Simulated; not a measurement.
# TlBr (Pm-3m): thermal expansion from first principles, part 3 of 3

Wanted: α(T), C_P(T) and B(T) of TlBr in the quasi-harmonic approximation.

DFT RPBE, scalar-relativistic, plane waves, PAW.

So far. Step 2 (A first coarse run): The start is under 3.3 GPa at this level and looks like an insulator or semiconductor on this mesh. Step 5 (Relaxing to small residual forces and stress): The residual pressure is -4.6e-5 GPa, small enough for phonons. The relaxed cell has a = 4.203 Å (conventional setting).

### Step 8. Phonons of the refused cell

The study refused this cell, so its phonons are run alone to see which modes are imaginary.

Contents of input.yaml:

```yaml
crystal:
  lattice:
    - [4.2032051376, 0.0, 0.0]
    - [0.0, 4.2032051376, 0.0]
    - [0.0, 0.0, 4.2032051376]
  atoms:
    - { symbol: Tl, position: [0.0, 0.0, 0.0] }
    - { symbol: Br, position: [0.5, 0.5, 0.5] }
kpoints:
  mp_grid: { grid: [6, 6, 6] }
hamiltonian:
  xc: rpbe
scf:
  occupations: { method: fixed }
  lower_state_search: "off"
output:
  eigenvalues: true
phonons:
  method: dfpt
  dielectric: true
  rigid_motions: translations
  qmesh: [2, 2, 2]
  temperatures: { t_max: 1000, t_step: 50 }
  qpath:
    path:
      - [[0.0, 0.0, 0.0], [0.0, 0.5, 0.0], [0.5, 0.5, 0.0], [0.0, 0.0, 0.0], [0.5, 0.5, 0.5], [0.0, 0.5, 0.0]]
      - [[0.5, 0.5, 0.5], [0.5, 0.5, 0.0]]
    npoints: 10
```

Command:

```bash
dft run input.yaml --threads 8 --pin off --max-ram 16384MiB --backend cpu --events-out ev --progress --plain --runs-dir out
```

Numbers of over 12 decimals in the logs are rounded to 6 here.

The log of the run:

```text
[...]
Crystal: 2 atoms, lattice volume = 74.258 Å³
Basis set: ecut = 420 eV, 1419 PW (Γ), exchange–correlation on 60×60×60 points (8 copies of the dense FFT grid, shifted against one another)
Bands: 14, of which v1, the nominal top of the filled ones, is band 10 counted from 1 (9 counted from 0)
Symmetry: 48 space group operations
k-points: 40 of 216 (irreducible under 8 space group operations, time reversal used)
[...]
SCF iter   1: F=—  HF=-14250.358591 eV  |F-HF|=—  |Δ(HF+E_count)|=         —  Δρ=3.05e-3  dr2=1.35e-2  ethr=1.77e-3  ⟨swp⟩=4.8  Hψ=2517  notcnv=0  defer=61
[...]
SCF iter   9: F=-14250.356156 eV  HF=-14250.356156 eV  |F-HF|=5.46e-12  |Δ(HF+E_count)|=  1.82e-12  Δρ=3.12e-8  dr2=1.77e-12  ethr=1.00e-12  ⟨swp⟩=8.6  Hψ=3580  notcnv=0
SCF 1 converged in 9 iterations: F = -14250.356156 eV  dr2 = 1.77e-12
[...]
DFPT response loops at Γ: preconditioner auto → none (the input reference at scf.mixing.eps_inf says where Resta's filter doesn't serve); β = 0.50; Broyden in place of MSR1
── the response to a field inside a basis, on 6×6×6 k-points: an SCF that follows is theirs, and a resumed run solves both again ──
Bands: 11, of which v1, the nominal top of the filled ones, is band 10 counted from 1 (9 counted from 0)
k-points: 10 of 216
[...]
Eigensolver: Dense (10 Hₖ)
SCF iter   1: F=—  HF=-14250.354776 eV  |F-HF|=—  |Δ(HF+E_count)|=         —  Δρ=4.68e-5  dr2=5.96e-7  ethr=1.00e-1
[...]
SCF iter   3: F=-14250.354781 eV  HF=-14250.354781 eV  |F-HF|=5.86e-9  |Δ(HF+E_count)|=   1.37e-6  Δρ=2.12e-6  dr2=2.86e-9  ethr=7.55e-10
SCF 1 converged in 3 iterations: F = -14250.354781 eV  dr2 = 2.86e-9
[...]
WARN: field response: ε∞ stands inside a basis, on 6×6×6 points; the force constants stand on the 6×6×6 k-mesh, whose period is 13.17 times the interband length at k = (0.0000, 0.0000, -0.5000), direct gap 2.388 eV, under 14: take them and everything formed from them as unconverged, and compare with a denser kpoints.mp_grid
NSCF: frozen V_eff on 20 k-points
[...]
DFPT response loops at q = (0, 0, -0.5) (fractional): preconditioner auto → Resta (q_TF=auto, 2.192 Å⁻¹)  ε∞=5.0 (no band partly filled); β = 1.00, the filter's whole step (`scf.mixing.beta` (0.50) is not read by the response loops at its default; to damp them type it under 1.00, their step now; it binds the ground state too); Broyden in place of MSR1
[...]
SCF converged after 9 iterations
Free energy (F): -14250.356156 eV
[...]
Internal energy: -14250.356156 eV  (E = F + TS)
E sigma→0 (E₀):  -14250.356156 eV
Fermi energy:    3.303699 eV
[...]
--- Band table (eV; the first three rows and the last of 40) ---
  k-point 0: bands = [... 6 lower, -0.9504, 2.6392, 2.6392, 2.6392, 10.0479, 10.0479, 10.0479, 10.8612]
  k-point 1: bands = [... 6 lower, -1.0446, 2.6986, 2.7185, 2.7185, 8.4176, 9.8185, 9.8185, 11.0377]
  k-point 2: bands = [... 6 lower, -1.2473, 2.8879, 2.8879, 2.9932, 6.5689, 9.3511, 9.3511, 11.5280]
  k-point 39: bands = [... 6 lower, 0.4607, 2.1333, 2.1333, 2.1333, 6.1372, 6.1372, 6.1372, 15.4008]
--- Phonons (Γ-DFPT): 2 representative perturbations + reference, on 40 of 216 k-points (Σ response iterations 6) ---
  k mesh reduced under 8 symmetry operations, with k and −k counted as one. Each operation leaves every solved perturbation unchanged. A smaller set is not considered because the run solves the response to a homogeneous field
  ASR residual: 6.963e-5 → 0.000e0 eV/Å²; symmetrization residual: 2.802e-5 eV/Å²
  ASR residual per site (eV/Å²): 2.67e-5 6.96e-5
  Γ frequencies (cm⁻¹): -29.59 -29.59 -29.59 0.00 0.00 0.00
  ε∞ (high-frequency dielectric tensor):
        4.923611     0.000000     0.000000
        0.000000     4.923611     0.000000
        0.000000     0.000000     4.923611
  softest optical mode at Γ: -29.59 cm⁻¹; the repairs (sum rule, projections) moved no ω² at Γ by more than (0.90 cm⁻¹)²
  Born effective charges Z* (e; rows j = field, columns β = displacement):
    site 0:
         1.95391   -0.00000    0.00000
        -0.00000    1.95391    0.00000
         0.00000    0.00000    1.95391
    site 1:
        -1.95391    0.00000    0.00000
         0.00000   -1.95391    0.00000
         0.00000    0.00000   -1.95391
  Z* charge neutrality: 3.684e-3 e pre-enforcement
  solved inside a basis spanned on kpoints, on 6×6×6 k-points, its susceptibility summed on 10×10×10: ε∞ is read to err by 1.6e-2, Z* by 1.6e-2 e (field_mesh: kpoints solves on kpoints); Z* is corrected for what the basis lacks
  optical modes at Γ without the LO–TO term, one row a degenerate level:
      ω (cm⁻¹)  modes    IR ((D/Å)²/amu)
        -29.59      3             4.5998
  optical modes at Γ + LO–TO along q̂ = [1.0000, 0.0000, 0.0000]:
      ω (cm⁻¹)  modes    IR ((D/Å)²/amu)
        -29.59      2             3.0665
         89.83      1             1.5333
  optical modes at Γ + LO–TO along q̂ = [0.0000, 1.0000, 0.0000]:
      ω (cm⁻¹)  modes    IR ((D/Å)²/amu)
        -29.59      2             3.0665
         89.83      1             1.5333
  optical modes at Γ + LO–TO along q̂ = [0.0000, 0.0000, 1.0000]:
      ω (cm⁻¹)  modes    IR ((D/Å)²/amu)
        -29.59      2             3.0665
         89.83      1             1.5333
--- Phonons (arbitrary-q DFPT): 4 irreducible q on the 2×2×2 mesh ---
  q = [0.0000, 0.0000, 0.0000] (star 1, of the zone-centre solve; hermiticity 3.03e-4, symmetrization 8.14e-12): -29.59 -29.59 -29.59 0.00 0.00 0.00
  q = [0.0000, 0.0000, -0.5000] (star 3, 4 solved perturbations in 208 linear systems a pass and spin channel, the states on 64 of 216 k-point pairs; hermiticity 9.07e-14, symmetrization 1.93e-13): -14.82 -14.82 19.40 19.40 55.10 87.98
[...]
q = [-0.5000, -0.5000, -0.5000] (star 1, 2 solved perturbations on 40 of 216 k-point pairs; hermiticity 1.56e-13, symmetrization 1.35e-11): 29.31 29.31 29.31 65.48 65.48 65.48
  sum rule: each row above includes the acoustic sum rule's correction from the zone centre's row sums; it moved no ω² by more than (0.49 cm⁻¹)²
  mesh force constants: q→R imaginary residual 1.68e-17; ASR residual 6.963e-5 → 0.000e0 eV/Å²; symmetrization residual 4.441e-16 eV/Å²
  interpolated dispersion: 63 rows × 6 modes
  density of states and harmonic sums: on the 16×16×16 q-mesh, interpolated from the force constants of a 2×2×2 supercell (with the dipole–dipole term)
  largest difference from the sums on the solved wave vectors: F 3.86e-1 eV, S 4.86e-4 and C_V 1.00e-4 eV/K
  zero-point energy: 0.011193 eV/cell   skipped modes (ω ≤ 0): 193, of them read as no rigid motion or as one in doubt: 190 (1.089e0 modes/cell left out, lowest -29.59 cm⁻¹)   left out of the sums: 1.82e-1 of the cell's modes: C_V's classical limit lies that fraction below 3 k_B per atom; for a crystal, a wire or a layer, F and S can be off by more, and a phonons.interpolated_qmesh denser along its periods is the remedy for the sampling
```

Elapsed: 13 s, on 8 threads of Arm Neoverse V1, shared host; peak memory 0.56 GiB.

This step gave:

* Γ frequencies: -29.59, -29.59, -29.59, 0, 0, 0 cm⁻¹ (negative: imaginary)
* lowest frequency on the path: -29.59 cm⁻¹
* point group: m-3m
* highest frequency: 89.8 cm⁻¹

ε∞:

```
4.92 0.00 0.00
0.00 4.92 0.00
0.00 0.00 4.92
```

Born charge (rows field, columns displacement) (e), principal values of the symmetric part by kind of site:

```
atom  atoms with these values    low  middle   high   mean
 Tl1                        1   1.95    1.95   1.95   1.95
 Br2                        1  -1.95   -1.95  -1.95  -1.95
```

In full for Br2:

```
-1.95  0.00  0.00
 0.00 -1.95  0.00
 0.00  0.00 -1.95
```

LO-TO term included. The phonon branches at the labelled points (cm⁻¹):

```
    point  branch 1  branch 2  branch 3  branch 4  branch 5  branch 6
        Γ       -30       -30         0         0         0        90
        X       -15       -15        19        19        55        88
        M       -25       -20        22        22        50        50
        Γ       -30       -30         0         0         0        90
        R        29        29        29        66        66        66
        X       -15       -15        19        19        55        88
jump to R        29        29        29        66        66        66
        M       -25       -20        22        22        50        50
```

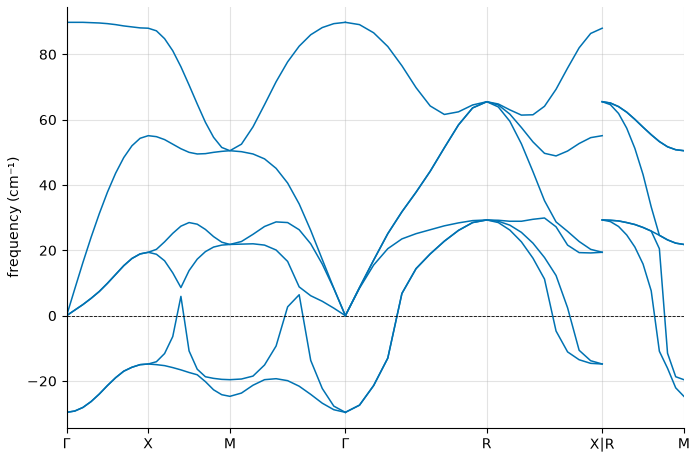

Phonon branches along the path.

The phonon density of states has structure finer than the step of the table below, so its rows give means over 5 cm⁻¹, whole bins alone (the curve runs from -29.5 to 90.5 cm⁻¹). Peaks (cm⁻¹: height): -15.5: 0.105, 28.5: 0.259, 49.5: 0.146, 61.5: 0.0771.

Tetrahedra on 16 16 16, mean over bins of 1 cm⁻¹. Table of phonon density of states by wavenumber; means over each step:

```csv
wavenumber (cm⁻¹),phonon density of states (1/cm⁻¹/cell)
-25,0.0111
-20,0.0508
-15,0.0877
-10,0.0358
-5,0.0250
0,0.0244
5,0.0335
10,0.0560
15,0.0899
20,0.117
25,0.132
30,0.108
35,0.0231
40,0.0278
45,0.0462
50,0.0941
55,0.0370
60,0.0502
65,0.0348
70,0.0259
75,0.0255
80,0.0264
85,0.0284
```

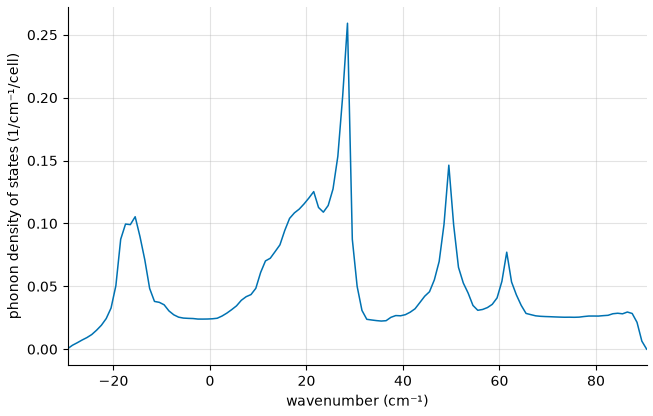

Phonon density of states, plotted against wavenumber.

No LO-TO term. The modes at Γ (shares of kinetic energy by element, %) (negative means imaginary):

| mode | frequency (cm⁻¹) | symmetry | Tl % | Br % |
| --- | --- | --- | --- | --- |
| 1 | -29.6 | T1u | 28 | 72 |
| 2 | -29.6 | T1u | 28 | 72 |
| 3 | -29.6 | T1u | 28 | 72 |
| 4 | 0.0 | T1u | 72 | 28 |
| 5 | 0.0 | T1u | 72 | 28 |
| 6 | 0.0 | T1u | 72 | 28 |

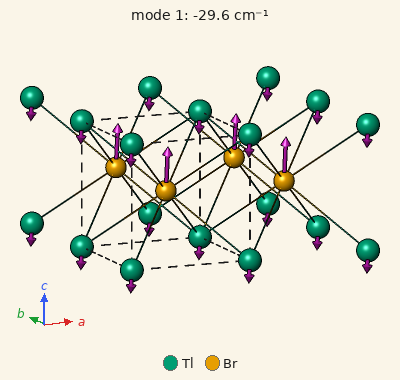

Displacement patterns of mode 1 at Γ; arrows are exaggerated. 2×2×1 cells are drawn. Some periodic images of atoms are drawn too.

The modes has structure finer than the step of the table below, so its rows give means over 5 cm⁻¹, whole bins alone (the curve runs from -39.6 to 102 cm⁻¹). Peaks (cm⁻¹: height): Br -17.2: 0.0183, 23.0: 0.0621, 37.3: 0.0261, 49.8: 0.0606, 62.3: 0.0471; Tl -16.4: 0.0757, 14.0: 0.0635, 27.4: 0.102, 49.8: 0.0327.

Phonopy on the run's constants, 13x13x13 mesh, Gaussian sigma 2.0 cm⁻¹. Table of modes by wavenumber; means over each step; values in 1/cm⁻¹/cell:

```
wavenumber (cm⁻¹)       Br       Tl
              -35   4.6e-5   2.0e-5
              -30  0.00176   9.0e-4
              -25  0.00781  0.00589
              -20   0.0157   0.0391
              -15   0.0150   0.0643
              -10  0.00977   0.0425
               -5  0.00893   0.0190
                0  0.00259  0.00866
                5  0.00648   0.0154
               10   0.0224   0.0338
               15   0.0354   0.0569
               20   0.0440   0.0677
               25   0.0551   0.0902
               30   0.0320   0.0626
               35   0.0216  0.00943
               40   0.0211  0.00687
               45   0.0329   0.0174
               50   0.0547   0.0288
               55   0.0348  0.00905
               60   0.0431  0.00256
               65   0.0357  0.00288
               70   0.0225  0.00266
               75   0.0222  0.00303
               80   0.0230  0.00338
               85   0.0221  0.00392
               90  0.00910  0.00202
               95   2.8e-4   7.7e-5
              100        0        0
```

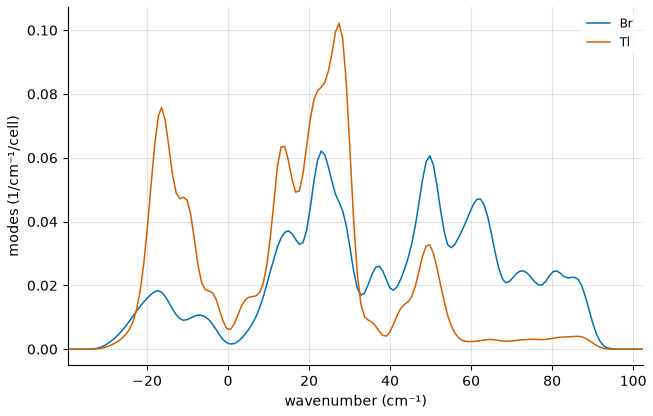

Modes against wavenumber.

The lowest solved frequency is -29.6 cm⁻¹, so the cell is unstable here and gives no valid free energy.

### Step 9. Results

| Item | Value |
| --- | --- |
| lowest frequency at the solved wavevectors | -29.6 cm⁻¹ |

**Reading.** With imaginary harmonic modes at the relaxed cell the quasi-harmonic free energy is undefined, so no expansion is obtained for this phase at this level. The softest solved mode is 30i cm⁻¹ at q = (0, 0, 0), and 3 of 4 solved wavevectors carry a mode beyond 8i cm⁻¹. The starting cell comes from a crystallographic database, so the instability may belong to the level of theory or to the 0 K harmonic picture and not to the crystal; this functional changes the volume by +18 % against that cell. The log warns that the k-mesh is coarse for the response calculation and asks for a check on a denser one. The PAW files were made for PBE and are used here under another functional, for which the program regenerates the frozen cores. The cell of these runs is 18 % larger in volume than the database cell, so they may describe another state of the crystal than the one measured.

[Logs are printed without paths, hosts, clocks, repeated set-up lines and the standing remarks that a program may print on its own settings, such as how far it seeks lower states.]

[Hosts, paths, dates, database ids (printed as entryN), source tags and the programs' standing remarks are cut or masked in the printed files.]

[A step with changed settings may run another functional than the one named; its input shows which.]
